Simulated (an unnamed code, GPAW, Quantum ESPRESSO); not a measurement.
# Simulated XPS, UPS and emission spectra of Li2O, part 7 of 9

Wanted: projected DOS of Li2O, weighted into photoemission and X-ray emission spectra, at several levels of theory.

unnamed code, Quantum ESPRESSO 7.5 and GPAW 26.7.0; DFT, PBE, plane-wave PAW, default files, scalar-relativistic (the session's first sound run).

So far. Step 6 (Quantum ESPRESSO: self-consistent run): At this level the gap is 5.01 eV on the k-mesh of the self-consistent run, which can miss the band edges. Step 9 (Quantum ESPRESSO: bands): The path shows an indirect gap of 5.01 eV (valence top at Γ, conduction bottom at X). The least direct gap is 5.33 eV.

## 10. The same cell in GPAW

This step: DFT, PBE, PAW datasets of GPAW, plane waves, scalar-relativistic (GPAW 26.7.0).

GPAW, with its own PAW datasets and plane waves, is a further check on the main run's cell.

The input, run.py:

```python
import json
import numpy as np
from ase import Atoms
from ase.parallel import paropen
from gpaw import GPAW, PW, FermiDirac, Mixer, MixerDif, setup_paths

atoms = Atoms(['O', 'Li', 'Li'],
              cell=[[0.0, 2.305, 2.305], [2.305, 0.0, 2.305], [2.305, 2.305, 0.0]],
              scaled_positions=[[0.0, 0.0, 0.0], [0.75, 0.75, 0.75], [0.25, 0.25, 0.25]],
              pbc=(True, True, True))
params = dict(mode=PW(500),
              xc='PBE',
              kpts={'size': (10, 10, 10), 'gamma': True},
              occupations=FermiDirac(0.02),
              nbands=-10,
              maxiter=200,
              txt='gs.txt')
atoms.calc = calc = GPAW(**params)
atoms.get_potential_energy()
ef = calc.get_fermi_level()
nk, ns = len(calc.get_ibz_k_points()), calc.get_number_of_spins()
out = dict(free=atoms.get_potential_energy(force_consistent=True), ef=ef, nel=calc.get_number_of_electrons(), cell=atoms.cell[:], frac=atoms.get_scaled_positions(wrap=False),
           eig=[[calc.get_eigenvalues(k, s) for k in range(nk)] for s in range(ns)], forces=atoms.get_forces(apply_constraint=False))
dense = calc.fixed_density(kpts={'size': (14, 14, 14), 'gamma': True}, txt='dos.txt')
out['eig_dense'] = [[dense.get_eigenvalues(k, s) for k in range(len(dense.get_ibz_k_points()))] for s in range(ns)]
dos = dense.dos(shift_fermi_level=False)
e = ef + np.arange(-28, 12, 0.05)
out['e'], out['dos'] = e - ef, dos.raw_dos(e, width=0.1)
kpts = [[0.0, 0.0, 0.0], [0.033333, 0.0, 0.033333], [0.066667, 0.0, 0.066667], [0.1, 0.0, 0.1], ..., [0.5, 0.0, 0.5]]  # list cut here
bands = calc.fixed_density(kpts=kpts, symmetry='off', txt='bands.txt', convergence={'bands': -2})
out['band_e'] = [[bands.get_eigenvalues(k, s) for k in range(len(kpts))] for s in range(ns)]
with paropen('out.json', 'w') as f:
    json.dump(out, f, default=lambda a: a.tolist())
```

Command:

```sh
$ OMP_NUM_THREADS=1 mpirun -n 4 gpaw python run.py > run.log
```

Log:

```text
__  _  _
 | _ |_)|_||  |
 |__||  | ||/\| - 26.7.0

units:  Angstrom and eV
cores:  4
OpenMP: True

Versions:

Paths:

Git-hashes:

OMP_NUM_THREADS: 1

Environment variables:
  GPAW_CPUPY:          False
  GPAW_DEBUG:          False
  GPAW_MPI_BACKEND:    cgpaw
  GPAW_MPI_OPTIONS:    None
  GPAW_NO_C_EXTENSION: False
  GPAW_NO_GPU_MPI:     False
  GPAW_TRACE:          False
  GPAW_USE_GPUS:       False

Input parameters:
  mode=PW(ecut=500.0),
  kpts=MonkhorstPack(size=(10, 10, 10), gamma=True),
  maxiter=200,
  nbands=-10,
  occupations=Occupations(name='fermi-dirac', width=0.02, fixmagmom=False),
  xc=XC(name='PBE')

Diagonalizing LCAO Hamiltonian
Converting LCAO to pw mode

                  Li

           Li

       O

Atoms  # Å, Bohr magnetons
|   | symbol |        x |        y |        z |    initial magnetic moments |
|---|--------|----------|----------|----------|-----------------------------|
| 0 |      O | 0.000000 | 0.000000 | 0.000000 | ( 0.0000,  0.0000,  0.0000) |
| 1 |     Li | 3.457500 | 3.457500 | 3.457500 | ( 0.0000,  0.0000,  0.0000) |
| 2 |     Li | 1.152500 | 1.152500 | 1.152500 | ( 0.0000,  0.0000,  0.0000) |

Unit cell  # Å
| periodic |        x |        y |        z |  lengths |    angles |
|----------|----------|----------|----------|----------|-----------|
|      yes | 0.000000 | 2.305000 | 2.305000 | 3.259762 | 60.000000 |
|      yes | 2.305000 | 0.000000 | 2.305000 | 3.259762 | 60.000000 |
|      yes | 2.305000 | 2.305000 | 0.000000 | 3.259762 | 60.000000 |

Number of symmetries: 48
Symmetry operations  # r_c * U_cc + t_c -> r_c
|    | kind |            matrix            |
|----|------|------------------------------|
|  0 |  σ   |  1, 0, 0,  1, 0,-1,  1,-1, 0 |
|  1 |  C2  |  1, 0, 0,  1,-1, 0,  1, 0,-1 |
|  2 |  E   |  1, 0, 0,  0, 1, 0,  0, 0, 1 |
|  3 |  σ   |  1, 0, 0,  0, 0, 1,  0, 1, 0 |
|  4 |  C4  |  1, 0,-1,  1, 0, 0,  1,-1, 0 |
|  5 |  S6  |  1, 0,-1,  1,-1, 0,  1, 0, 0 |
|  6 |  σ   |  1, 0,-1,  0, 1,-1,  0, 0,-1 |
|  7 |  C3  |  1, 0,-1,  0, 0,-1,  0, 1,-1 |
|  8 |  S6  |  1,-1, 0,  1, 0, 0,  1, 0,-1 |
|  9 |  C4  |  1,-1, 0,  1, 0,-1,  1, 0, 0 |
| 10 |  C3  |  1,-1, 0,  0,-1, 1,  0,-1, 0 |
| 11 |  σ   |  1,-1, 0,  0,-1, 0,  0,-1, 1 |
| 12 |  σ   |  0, 1, 0,  1, 0, 0,  0, 0, 1 |
| 13 |  C4  |  0, 1, 0,  0, 1,-1, -1, 1, 0 |
| 14 |  C3  |  0, 1, 0,  0, 0, 1,  1, 0, 0 |
| 15 |  S6  |  0, 1, 0, -1, 1, 0,  0, 1,-1 |
| 16 |  C2  |  0, 1,-1,  1, 0,-1,  0, 0,-1 |
| 17 |  σ   |  0, 1,-1,  0, 1, 0, -1, 1, 0 |
| 18 |  S4  |  0, 1,-1,  0, 0,-1,  1, 0,-1 |
| 19 |  C4  |  0, 1,-1, -1, 1, 0,  0, 1, 0 |
| 20 |  C3  |  0, 0, 1,  1, 0, 0,  0, 1, 0 |
| 21 |  σ   |  0, 0, 1,  0, 1, 0,  1, 0, 0 |
| 22 |  S6  |  0, 0, 1,  0,-1, 1, -1, 0, 1 |
| 23 |  C4  |  0, 0, 1, -1, 0, 1,  0,-1, 1 |
| 24 |  S4  |  0, 0,-1,  1, 0,-1,  0, 1,-1 |
| 25 |  C3  |  0, 0,-1,  0, 1,-1,  1, 0,-1 |
| 26 |  C2  |  0, 0,-1,  0,-1, 0, -1, 0, 0 |
| 27 |  S6  |  0, 0,-1, -1, 0, 0,  0,-1, 0 |
| 28 |  S4  |  0,-1, 1,  1,-1, 0,  0,-1, 0 |
| 29 |  C4  |  0,-1, 1,  0, 0, 1, -1, 0, 1 |
| 30 |  C2  |  0,-1, 1,  0,-1, 0,  1,-1, 0 |
| 31 |  σ   |  0,-1, 1, -1, 0, 1,  0, 0, 1 |
| 32 |  C3  |  0,-1, 0,  1,-1, 0,  0,-1, 1 |
| 33 |  S6  |  0,-1, 0,  0, 0,-1, -1, 0, 0 |
| 34 |  S4  |  0,-1, 0,  0,-1, 1,  1,-1, 0 |
| 35 |  C2  |  0,-1, 0, -1, 0, 0,  0, 0,-1 |
| 36 |  C2  | -1, 1, 0,  0, 1, 0,  0, 1,-1 |
| 37 |  S6  | -1, 1, 0,  0, 1,-1,  0, 1, 0 |
| 38 |  S4  | -1, 1, 0, -1, 0, 1, -1, 0, 0 |
| 39 |  C3  | -1, 1, 0, -1, 0, 0, -1, 0, 1 |
| 40 |  S6  | -1, 0, 1,  0, 0, 1,  0,-1, 1 |
| 41 |  C2  | -1, 0, 1,  0,-1, 1,  0, 0, 1 |
| 42 |  C3  | -1, 0, 1, -1, 1, 0, -1, 0, 0 |
| 43 |  S4  | -1, 0, 1, -1, 0, 0, -1, 1, 0 |
| 44 |  C2  | -1, 0, 0,  0, 0,-1,  0,-1, 0 |
| 45 |  i   | -1, 0, 0,  0,-1, 0,  0, 0,-1 |
| 46 |  σ   | -1, 0, 0, -1, 1, 0, -1, 0, 1 |
| 47 |  C2  | -1, 0, 0, -1, 0, 1, -1, 1, 0 |

BZ-sampling:
  Number of BZ points: 1000
  Number of IBZ points: 47

  Monkhorst-Pack size: [10, 10, 10]
  Monkhorst-Pack shift: [0.05, 0.05, 0.05]

K-points  # in reciprocal-cell coordinates
|     |                                coordinates |     weight |
|-----|--------------------------------------------|------------|
|   0 | (  0.00000000,   0.00000000,   0.00000000) | 0.00100000 |
|   1 | (  0.10000000,   0.10000000,   0.00000000) | 0.00600000 |
|   2 | (  0.10000000,   0.10000000,   0.10000000) | 0.00800000 |
|   3 | (  0.20000000,   0.10000000,   0.10000000) | 0.01200000 |
|   4 | (  0.20000000,   0.20000000,   0.00000000) | 0.00600000 |
|   5 | (  0.20000000,   0.20000000,   0.10000000) | 0.02400000 |
|   6 | (  0.20000000,   0.20000000,   0.20000000) | 0.00800000 |
|   7 | (  0.30000000,   0.20000000,   0.10000000) | 0.02400000 |
|   8 | (  0.30000000,   0.20000000,   0.20000000) | 0.02400000 |
|   9 | (  0.30000000,   0.30000000,   0.00000000) | 0.00600000 |
| ... |                                            |            |
|  46 | (  0.50000000,   0.50000000,   0.50000000) | 0.00400000 |

Plane wave coefficients: 636
Cutoff: 500.0 eV

Spin-components: 1 (collinear spins)
Bands:           14
Projectors:      11
Spin-degeneracy: 2
Datatype:        complex128

  Storage: CPU
  Wave functions: 6_411_552 bytes (1_602_888 per core)
  Projectors: 9_159_360 bytes (2_289_840 per core)

Parallelization:
  kpt:    4
  domain: 1
  band:   1

Density:
  Valence electrons: 8.0
  Components: 1
  Grid points: [18 18 18]
  Charge: 0.0  # |e|

Potential:
  Grid points: [18 18 18]

species:
  O:
    name:    Oxygen
    Z:       8.0
    valence: 6
    core:    2
    charge:  0.0  # [|e|]
    file:    O.PBE.gz
    compensation charges:
      type: gauss
      rc: 0.21  # [Å]
      lmax: 2
    cutoffs:
      filter: 1.17  # [Å]
      core: 0.83  # [Å]
    projectors
    | kind |    occ | energy [eV] | rcut [Å] |
    |------|--------|-------------|----------|
    |   2s |  2.000 |     -23.961 |    0.688 |
    |   2p |  4.000 |      -9.029 |    0.598 |
    |    s |        |       3.251 |    0.688 |
    |    p |        |      18.182 |    0.598 |
    |    d |        |       0.000 |    0.619 |

    Using partial waves for O as LCAO basis

  Li:
    name:    Lithium
    Z:       3.0
    valence: 1
    core:    2
    charge:  0.0  # [|e|]
    file:    Li.PBE.gz
    compensation charges:
      type: gauss
      rc: 0.33  # [Å]
      lmax: 2
    cutoffs:
      filter: 1.91  # [Å]
      core: 2.55  # [Å]
    projectors
    | kind |    occ | energy [eV] | rcut [Å] |
    |------|--------|-------------|----------|
    |   2s |  1.000 |      -2.874 |    1.058 |
    |   2p |  0.000 |      -1.090 |    1.058 |
    |    s |        |      24.337 |    1.058 |

    Using partial waves for Li as LCAO basis

Reference energy: -2446.427942  # eV

eigensolver:
  PPCG
  Converge bands: occupied
  niter=2

density mixing:
  MSR1-Mixer
  Pratt-step length: 0.05
  Maximum mixing coefficient: 0.75
  Old densities: 10
  SVD Regularization: 0.005
  Good broyden scale: 1.0
  Trust region scale: 1.0
  Backstep threshold: 4.0
  History deletion threshold: 6.0
  Fourier metric: weight=20.0, sigma=0.015

occupation numbers:
  Fermi-Dirac:
    width: 0.0200  # eV

poisson solver:
  ecut: 4000.0  # eV

xc functional:
  name: PBE with 2 nearest neighbor stencil

convergence criteria:
- Maximum [total energy] change in last 3 cyles: 0.0005 eV / valence electron
- Maximum integral of absolute [dens]ity change: 0.0001 electrons / valence electron
- Maximum integral of absolute [eigenst]ate change: 4e-08 eV^2 / valence electron
maximum number of iterations: 200

SCF iterations
|iter     |      energy | eigst |  dens |
|---------|-------------|-------|-------|
|iter:   1|  -14.781293 | -0.40 |       |
|iter:   2|  -14.572820 | -2.97 | -0.76 |
|iter:   3|  -13.996174 | -2.01 | -0.81 |
|iter:   4|  -13.991975 | -3.18 | -1.25 |
|iter:   5|  -13.998219 | -3.15 | -1.53 |
|iter:   6|  -13.998374 | -5.70 | -2.59 |
|iter:   7|  -13.998420c| -5.83 | -2.93 |
|iter:   8|  -13.998420c| -8.50c| -4.34c|

Converged in 8 steps
Energy contributions relative to reference atoms: (reference = -2446.427942)

Energy contributions:
  Kinetic:          14.459520
  Coulomb:         -12.339513
  Zero:              0.036571
  External:          0.000000
  Xc:              -16.154998
  Entropy:          -0.000000
  Spinorbit:         0.000000
  ----------------------------
  Free energy:     -13.998420
  Extrapolated:    -13.998420

dipole moment: (-12.961750, -12.961750, -12.961750)  # |e|*Ang

Fermi level: 3.077
Eigenvalues  # (at kpt = [0.000, 0.000, 0.000])
| band index |      eig [eV] | occ [0-2] |
|------------|---------------|-----------|
|          0 |       -14.154 |     2.000 |
|          1 |         1.405 |     2.000 |
|          2 |         1.405 |     2.000 |
|          3 |         1.405 |     2.000 |
|          4 |         6.668 |     0.000 |
|          5 |        13.380 |     0.000 |
|          6 |        13.380 |     0.000 |
|          7 |        13.380 |     0.000 |
|          8 |        20.570 |     0.000 |
|          9 |        20.570 |     0.000 |
|         10 |        20.570 |     0.000 |
|         11 |        23.057 |     0.000 |
|        ... |               |           |
|         13 |        29.225 |     0.000 |

Gap: 4.962 eV
Transition (v -> c):
  (s=0, k=0, n=3, [0.00, 0.00, 0.00]) -> (s=0, k=41, n=4, [0.50, 0.50, 0.00])
Direct/indirect transitions are different
Direct gap: 5.263 eV
Transition at: (s=0, k=0, n=3, [0.00, 0.00, 0.00])

Forces  # eV/Ang
|        x |        y |        z |
|----------|----------|----------|
| -0.00000 |  0.00000 | -0.00000 |  # O    0
|  0.00000 | -0.00000 |  0.00000 |  # Li   1
| -0.00000 | -0.00000 |  0.00000 |  # Li   2

  Forces:  0.033  #

Max RSS: 189.125  # MiB
```

This step gave:

* free energy: -14.00 eV
* Fermi energy: 3.077 eV
* gap on the path: 4.962 eV
* least direct gap on the path: 5.263 eV
* gap from the DOS mesh: 4.962 eV

The electronic bands at the labelled points (eV, zero at the valence-band maximum; v1 is the highest filled band, c1 the lowest empty one):

```tsv
point	v3	v2	v1	c1
Γ	0.00	0.00	0.00	5.26
X	-1.64	-1.42	-1.42	4.96
U	-2.06	-1.55	-1.11	6.56
jump to K	-2.06	-1.55	-1.11	6.56
Γ	0.00	0.00	0.00	5.26
L	-2.82	-0.45	-0.45	9.24
W	-1.85	-1.51	-1.51	7.19
X	-1.64	-1.42	-1.42	4.96
```

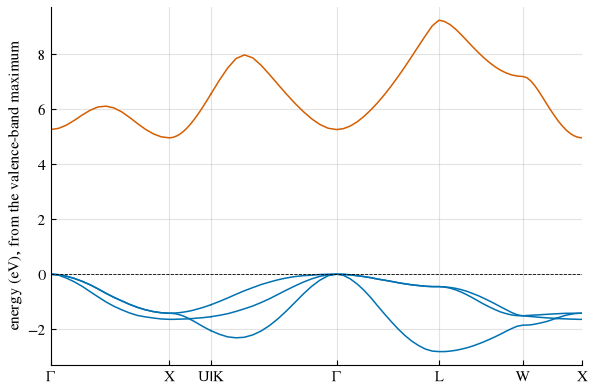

Electronic bands along the path; lines of filled and empty bands in two colours.

The DOS has structure finer than the step of the table below, so its rows give means over 2 eV, whole bins alone (the curve runs from -16.7 to 7.97 eV). Peaks (eV: height): -15.3: 7.77, -1.3: 3.53, 7.7: 1.05.

The DOS by E, zero at the valence-band maximum; means over each step:

```tsv
E (eV)	DOS (states/eV/cell)
-4	1.3e-4
-2	1.76
0	1.24
2	0
4	0.00127
6	0.464
```

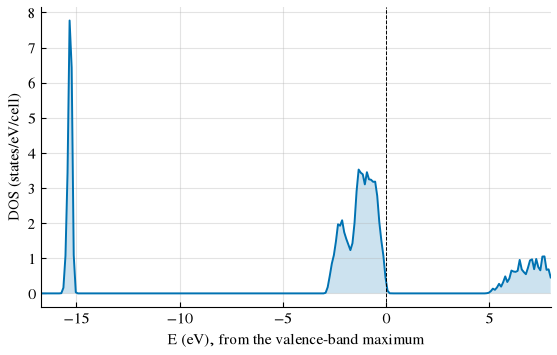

DOS against E.

(Continued in part 8 of 9.)

[Logs are printed without paths, hosts, clocks, repeated set-up lines and the standing remarks that a program may print on its own settings, such as how far it seeks lower states.]

[Hosts, paths, dates, database ids (printed as entryN), source tags and the programs' standing remarks are cut or masked in the printed files.]

[Maps of the electrostatic potential energy from the unnamed code leave out the sawtooth potential of an applied field or a dipole correction, so their vacuum need not be flat; work functions include it.]

[Peak lists hold at most the 14 tallest peaks of each spectrum; further lines can be left out.]
